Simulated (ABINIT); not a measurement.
# Rb (Im-3m): electron-phonon coupling, part 3 of 5

Wanted: the coupling constant λ of Rb (Im-3m) at ambient pressure.

ABINIT 10.8.3; DFT LDA, scalar-relativistic, plane waves, PseudoDojo norm-conserving pseudopotentials.

So far. Step 3 (Relaxing the cell and atoms): The volume changes by -11.6 % in this run and stands -11.6 % from the first cell. Step 4 (Self-consistent run for the response): The cell stands at -1.0 GPa: the relaxation ran with a smoothed and higher cutoff, and the difference is a stress of the finite basis. The relaxed cell has a = 5.379 Å (conventional setting).

The database entry behind the starting cell lists a temperature near 78 K, so it need not match the best structure at ambient conditions.

### 7. Dispersion

anaddb transforms the dynamical matrices to force constants and back along the path; points of the mesh come back as solved, but for the sum rule and, in polar crystals, the LO-TO term at Γ; the rest is interpolation.

anaddb.abi

```
ddb_filepath "all_DDB"
output_file "anaddb.abo"
outdata_prefix "anaddb"
ifcflag 1
ngqpt 4 4 4
nqshft 1
q1shft 0.0 0.0 0.0
asr 1
chneut 0
dipdip 0
dipquad 0
quadquad 0
enunit 0
eivec 0
nph1l 62
qph1l 
    0.0 0.0 0.0 1.0
    0.05 -0.05 0.05 1.0
    0.1 -0.1 0.1 1.0
    0.15 -0.15 0.15 1.0
    0.2 -0.2 0.2 1.0
    0.25 -0.25 0.25 1.0
    0.3 -0.3 0.3 1.0
    0.35 -0.35 0.35 1.0
    0.4 -0.4 0.4 1.0
    0.45 -0.45 0.45 1.0
    0.5 -0.5 0.5 1.0
    0.45 -0.45 0.5 1.0
    0.4 -0.4 0.5 1.0
    0.35 -0.35 0.5 1.0
    0.3 -0.3 0.5 1.0
    0.25 -0.25 0.5 1.0
    0.2 -0.2 0.5 1.0
    0.15 -0.15 0.5 1.0
    0.1 -0.1 0.5 1.0
    0.05 -0.05 0.5 1.0
    0.0 0.0 0.5 1.0
    0.0 0.0 0.45 1.0
    0.0 0.0 0.4 1.0
    0.0 0.0 0.35 1.0
    0.0 0.0 0.3 1.0
    0.0 0.0 0.25 1.0
    0.0 0.0 0.2 1.0
    0.0 0.0 0.15 1.0
    0.0 0.0 0.1 1.0
    0.0 0.0 0.05 1.0
    0.0 0.0 0.0 1.0
    0.025 0.025 0.025 1.0
    0.05 0.05 0.05 1.0
    0.075 0.075 0.075 1.0
    0.1 0.1 0.1 1.0
    0.125 0.125 0.125 1.0
    0.15 0.15 0.15 1.0
    0.175 0.175 0.175 1.0
    0.2 0.2 0.2 1.0
    0.225 0.225 0.225 1.0
    0.25 0.25 0.25 1.0
    0.275 0.175 0.275 1.0
    0.3 0.1 0.3 1.0
    0.325 0.025 0.325 1.0
    0.35 -0.05 0.35 1.0
    0.375 -0.125 0.375 1.0
    0.4 -0.2 0.4 1.0
    0.425 -0.275 0.425 1.0
    0.45 -0.35 0.45 1.0
    0.475 -0.425 0.475 1.0
    0.5 -0.5 0.5 1.0
    0.25 0.25 0.25 1.0
    0.225 0.225 0.275 1.0
    0.2 0.2 0.3 1.0
    0.175 0.175 0.325 1.0
    0.15 0.15 0.35 1.0
    0.125 0.125 0.375 1.0
    0.1 0.1 0.4 1.0
    0.075 0.075 0.425 1.0
    0.05 0.05 0.45 1.0
    0.025 0.025 0.475 1.0
    0.0 0.0 0.5 1.0
```

mrgddb.in

```
all_DDB
merged
8
dfpt_gammao_DDB
dfpt_qo_DS1_DDB
dfpt_qo_DS2_DDB
dfpt_qo_DS3_DDB
dfpt_qo_DS4_DDB
dfpt_qo_DS5_DDB
dfpt_qo_DS6_DDB
dfpt_qo_DS7_DDB
```

Launch:

```bash
mrgddb < mrgddb.in > mrgddb.log
OMP_NUM_THREADS=1 anaddb anaddb.abi > anaddb.log
```

Numbers of over 12 decimals in the logs are rounded to 6 here.

anaddb.abo, the main output file:

```text
[banners, grids, parts of the stress and lines that vanish by symmetry left out]
-outvars_anaddb: echo values of input variables ----------------------

 Flags :
[...]
Phonon wavevector (reduced coordinates) :  0.00000  0.00000  0.00000
 Phonon energies in Hartree :
[...]
Phonon frequencies in cm-1    :
-  0.000000E+00  0.000000E+00  0.000000E+00
[...]
Phonon wavevector (reduced coordinates) :  0.05000 -0.05000  0.05000
 Phonon energies in Hartree :
[...]
Phonon frequencies in cm-1    :
-  6.822071E+00  6.822071E+00  8.722601E+00
[...]
Phonon wavevector (reduced coordinates) :  0.10000 -0.10000  0.10000
 Phonon energies in Hartree :
[...]
Phonon frequencies in cm-1    :
-  1.364407E+01  1.364407E+01  1.709196E+01
[...]
Phonon wavevector (reduced coordinates) :  0.15000 -0.15000  0.15000
 Phonon energies in Hartree :
[...]
Phonon frequencies in cm-1    :
-  2.037235E+01  2.037235E+01  2.475873E+01
  Phonon wavevector (reduced coordinates) :  0.20000 -0.20000  0.20000
 Phonon energies in Hartree :
[...]
Phonon frequencies in cm-1    :
-  2.680848E+01  2.680848E+01  3.141894E+01
  Phonon wavevector (reduced coordinates) :  0.25000 -0.25000  0.25000
 Phonon energies in Hartree :
[...]
Phonon frequencies in cm-1    :
-  3.271493E+01  3.271493E+01  3.688399E+01
  Phonon wavevector (reduced coordinates) :  0.30000 -0.30000  0.30000
 Phonon energies in Hartree :
[...]
Phonon frequencies in cm-1    :
-  3.788442E+01  3.788442E+01  4.112593E+01
  Phonon wavevector (reduced coordinates) :  0.35000 -0.35000  0.35000
 Phonon energies in Hartree :
[...]
Phonon frequencies in cm-1    :
-  4.215479E+01  4.215479E+01  4.424930E+01
  Phonon wavevector (reduced coordinates) :  0.40000 -0.40000  0.40000
 Phonon energies in Hartree :
[...]
Phonon frequencies in cm-1    :
-  4.537830E+01  4.537830E+01  4.639852E+01
  Phonon wavevector (reduced coordinates) :  0.45000 -0.45000  0.45000
 Phonon energies in Hartree :
[...]
Phonon frequencies in cm-1    :
-  4.740152E+01  4.740152E+01  4.767008E+01
  Phonon wavevector (reduced coordinates) :  0.50000 -0.50000  0.50000
 Phonon energies in Hartree :
[...]
Phonon frequencies in cm-1    :
-  4.809356E+01  4.809356E+01  4.809356E+01
  Phonon wavevector (reduced coordinates) :  0.45000 -0.45000  0.50000
 Phonon energies in Hartree :
[...]
Phonon frequencies in cm-1    :
-  4.743688E+01  4.774757E+01  4.819289E+01
  Phonon wavevector (reduced coordinates) :  0.40000 -0.40000  0.50000
 Phonon energies in Hartree :
[...]
Phonon frequencies in cm-1    :
-  4.550370E+01  4.673789E+01  4.848806E+01
  Phonon wavevector (reduced coordinates) :  0.35000 -0.35000  0.50000
 Phonon energies in Hartree :
[...]
Phonon frequencies in cm-1    :
-  4.239969E+01  4.514409E+01  4.896710E+01
[...]
Phonon wavevector (reduced coordinates) :  0.17500  0.17500  0.32500
 Phonon energies in Hartree :
[...]
Phonon frequencies in cm-1    :
-  2.963254E+01  3.776365E+01  4.617537E+01
  Phonon wavevector (reduced coordinates) :  0.15000  0.15000  0.35000
 Phonon energies in Hartree :
[...]
Phonon frequencies in cm-1    :
-  2.614514E+01  3.685378E+01  4.799192E+01
  Phonon wavevector (reduced coordinates) :  0.12500  0.12500  0.37500
 Phonon energies in Hartree :
[...]
Phonon frequencies in cm-1    :
-  2.255607E+01  3.578149E+01  4.951645E+01
  Phonon wavevector (reduced coordinates) :  0.10000  0.10000  0.40000
 Phonon energies in Hartree :
[...]
Phonon frequencies in cm-1    :
-  1.893870E+01  3.463623E+01  5.075141E+01
  Phonon wavevector (reduced coordinates) :  0.07500  0.07500  0.42500
 Phonon energies in Hartree :
[...]
Phonon frequencies in cm-1    :
-  1.540973E+01  3.353426E+01  5.170201E+01
  Phonon wavevector (reduced coordinates) :  0.05000  0.05000  0.45000
 Phonon energies in Hartree :
[...]
Phonon frequencies in cm-1    :
-  1.218464E+01  3.260876E+01  5.237468E+01
  Phonon wavevector (reduced coordinates) :  0.02500  0.02500  0.47500
 Phonon energies in Hartree :
[...]
Phonon frequencies in cm-1    :
-  9.700489E+00  3.198878E+01  5.277543E+01
  Phonon wavevector (reduced coordinates) :  0.00000  0.00000  0.50000
 Phonon energies in Hartree :
[...]
Phonon frequencies in cm-1    :
-  8.707216E+00  3.177022E+01  5.290851E+01
-
```

Elapsed: 0.55 s, on 1 thread of Arm Neoverse V2, shared host.

This step gave:

* lowest frequency on the path: 0 cm⁻¹

Anaddb. Phonon branches along the path, in cm⁻¹:

```csv
point,branch 1,branch 2,branch 3
Γ,0,0,0
H,48,48,48
N,9,32,53
Γ,0,0,0
P,39,39,39
H,48,48,48
jump to P,39,39,39
N,9,32,53
```

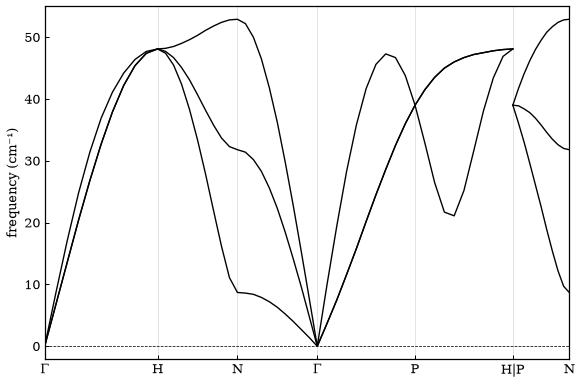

Phonon branches along the path.

All branches are real along the path.

### 8. Sums over the zone

Sums over the zone need many more wavevectors than were solved, so the interpolation is sampled on a dense mesh.

anaddb.abi

```
ddb_filepath "all_DDB"
output_file "anaddb.abo"
outdata_prefix "anaddb"
ifcflag 1
ngqpt 4 4 4
nqshft 1
q1shft 0.0 0.0 0.0
asr 1
chneut 0
dipdip 0
dipquad 0
quadquad 0
prtdos 2
ng2qpt 12 12 12
dosdeltae 4.5563e-06
ntemper 11
temperinc 100.0
tempermin 0.0
```

Launch:

```bash
OMP_NUM_THREADS=1 anaddb anaddb.abi > anaddb.log
```

anaddb.abo, the main output file:

```text
[banners, grids, parts of the stress and lines that vanish by symmetry left out]
-outvars_anaddb: echo values of input variables ----------------------

 Flags :
     ifcflag         1
 Miscellaneous information :
         asr         1
      chneut         0
 Interatomic Force Constants Inputs :
      dipdip         0
     dipquad         0
    quadquad         0
      ifcana         0
      ifcout         0
 Description of grid 1 :
        brav         1
       ngqpt         4         4         4
      nqshft         1
      q1shft
                     0.00000000E+00  0.00000000E+00  0.00000000E+00
 Phonon DOS information :
   dosdeltae  4.55630000E-06
    dossmear  4.55633525E-06
 Description of grid 2 (Fourier interp. or BZ sampling):
      ng2qpt        12        12        12
      ngrids         4
      q2shft         0.00000000E+00  0.00000000E+00  0.00000000E+00

================================================================================

 read the DDB information and perform some checks

  ==== Info on the Cryst% object ====
 Real(R)+Recip(G) space primitive vectors, cartesian coordinates (Bohr,Bohr^-1):
 R(1)= -5.0820398  5.0820398  5.0820398  G(1)=  0.0000000  0.0983857  0.0983857
 R(2)=  5.0820398 -5.0820398  5.0820398  G(2)=  0.0983857  0.0000000  0.0983857
 R(3)=  5.0820398  5.0820398 -5.0820398  G(3)=  0.0983857  0.0983857  0.0000000
 Unit cell volume ucvol=  5.2501799E+02 bohr^3
 Angles (23,13,12)=  1.09471221E+02  1.09471221E+02  1.09471221E+02 degrees
 Time-reversal symmetry is present
 Reduced atomic positions [iatom, xred, symbol]:
    1)    0.0000000  0.0000000  0.0000000  Rb

 DDB file with 8 blocks has been read.

================================================================================

 Calculation of the interatomic forces

       Homogeneous q point set in the B.Z.
 Grid q points  :       64
  1)   0.00000000E+00  0.00000000E+00  0.00000000E+00
  2)   2.50000000E-01  0.00000000E+00  0.00000000E+00
  3)   5.00000000E-01  0.00000000E+00  0.00000000E+00
  4)  -2.50000000E-01  0.00000000E+00  0.00000000E+00
  5)   0.00000000E+00  2.50000000E-01  0.00000000E+00
  6)   2.50000000E-01  2.50000000E-01  0.00000000E+00
  7)   5.00000000E-01  2.50000000E-01  0.00000000E+00
  8)  -2.50000000E-01  2.50000000E-01  0.00000000E+00
  9)   0.00000000E+00  5.00000000E-01  0.00000000E+00
 10)   2.50000000E-01  5.00000000E-01  0.00000000E+00
 11)   5.00000000E-01  5.00000000E-01  0.00000000E+00
 12)  -2.50000000E-01  5.00000000E-01  0.00000000E+00
 13)   0.00000000E+00 -2.50000000E-01  0.00000000E+00
 14)   2.50000000E-01 -2.50000000E-01  0.00000000E+00
[...]
58)   2.50000000E-01  5.00000000E-01 -2.50000000E-01
 59)   5.00000000E-01  5.00000000E-01 -2.50000000E-01
 60)  -2.50000000E-01  5.00000000E-01 -2.50000000E-01
 61)   0.00000000E+00 -2.50000000E-01 -2.50000000E-01
 62)   2.50000000E-01 -2.50000000E-01 -2.50000000E-01
 63)   5.00000000E-01 -2.50000000E-01 -2.50000000E-01
 64)  -2.50000000E-01 -2.50000000E-01 -2.50000000E-01

 The interatomic forces have been obtained

================================================================================

 Calculation of phonon density of states

 Average speed of sound partial sums:     0.4822231977E-03 (at units)
-                                   =           1.0550 [km/s]

 Debye frequency from partial sums:     0.2329916513E-03 (Ha)
-                                 =     0.1533011422E+01 (THz)
-Debye temperature from partial sums:     0.7357294447E+02 (K)

 Average speed of sound:     0.2593795550E-03 (at units)
-                      =           0.5674 [km/s]

 Debye frequency from DOS:     0.1253221975E-03 (Ha)
-                        =     0.8245804478E+00 (THz)
-Debye temperature from DOS:     0.3957362002E+02 (K)

-
```

Run time: 0.51 s. Hardware: 1 thread.

This step gave:

```yaml
share_of_modes_beyond_3i_cm_minus1_on_the_dense_interpolated_mesh: 0
zero_point_energy_per_atom: 6.14 meV
heat_capacity_at_300_k: 24.88 J/(mol atoms K)
vibrational_entropy_at_300_k: 73.20 J/(mol atoms K)
```

The phonon density of states has structure finer than the step of the table below, so its rows give means over 10 cm⁻¹, whole bins alone (the curve runs from -30 to 83 cm⁻¹). Peaks (cm⁻¹: height): 21.0: 0.0776, 34.0: 0.0821, 49.0: 0.157.

Tetrahedra. Table of phonon density of states by wavenumber; means over each step:

| wavenumber (cm⁻¹) | phonon density of states (1/cm⁻¹/cell) |
| --- | --- |
| -10 | 0 |
| 0 | 6.7e-4 |
| 10 | 0.0266 |
| 20 | 0.0620 |
| 30 | 0.0665 |
| 40 | 0.0697 |
| 50 | 0.0708 |
| 60 | 0 |

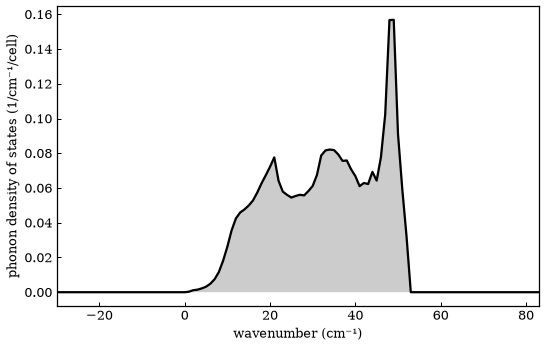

Phonon density of states against wavenumber.

Harmonic thermodynamic functions per atom, summed over the density of states scaled to three modes an atom; melting is ignored. Thermodynamic functions:

```
T (K)  F_vib (meV/atom)  S (J/mol-atom/K)  C_V (J/mol-atom/K)
    0              6.14                 0                   0
   50             -1.28             29.51               22.95
  100             -21.3             46.03               24.42
  200            -78.86             63.12               24.81
  300            -149.8              73.2               24.88
  400            -229.6             80.36               24.91
  500            -315.9             85.92               24.92
  600            -407.4             90.47               24.93
  700            -503.2             94.31               24.93
  800            -602.7             97.64               24.93
  900            -705.4             100.6               24.94
 1000              -811             103.2               24.94
```

At 300 K the heat capacity has reached 100 % of the Dulong-Petit value.

### 9. Levels on a dense mesh

The coupling is a sum over pairs of states at the Fermi level and needs a much denser mesh than the density does.

nscf.abi

```
# bands on a dense mesh
iscf -2
getden_filepath "gso_DEN"
tolwfr 1.0d-16
nbdbuf 2
prtwf 1

# basis, mesh and filling
ecut 17.0
ngkpt 16 16 16
nshiftk 1
shiftk 0.0 0.0 0.0
istwfk *1
occopt 7
tsmear 0.01
nband 10
nstep 100
diemac 1000000.0
prtebands 0
prtgsr 0

# cell and atoms
acell 3*1.0 Angstrom
rprim 
    -2.689299662 2.689299662 2.689299662
    2.689299662 -2.689299662 2.689299662
    2.689299662 2.689299662 -2.689299662
ntypat 1
znucl 37
natom 1
typat 1
xred 
    0.0 0.0 0.0
pp_dirpath "./pseudo"
pseudos "Rb.upf"
```

Launch:

```bash
OMP_NUM_THREADS=1 mpirun -n 4 abinit nscf.abi > nscf.log
```

nscf.abo, the main output file:

```text
[banners, grids, parts of the stress and lines that vanish by symmetry left out]
- input  file    -> nscf.abi
- output file    -> nscf.abo
- root for input  files -> nscfi
[...]
Symmetries : space group Im -3 m (#229); Bravais cI (body-center cubic)
[...]
mpw =        1779          nfft =       46656          nkpt =         145
[...]
== DATASET  1 ==================================================================
[...]
cutoff_energies: {ecut:  17.0, pawecutdg:  -1.0, }
[...]
-outvars: echo values of variables after computation
            acell      1.8897261259E+00  1.8897261259E+00  1.8897261259E+00 Bohr
================================================================================
```

The job ended after 12 s (4 MPI ranks).

(Continued in part 4 of 5.)

[Host names and launcher messages were left out of these logs when they were recorded.]

[Logs are printed without paths, hosts, clocks, repeated set-up lines and the standing remarks that a program may print on its own settings, such as how far it seeks lower states.]

[Hosts, paths, dates, database ids (printed as entryN), source tags and the programs' standing remarks are cut or masked in the printed files.]
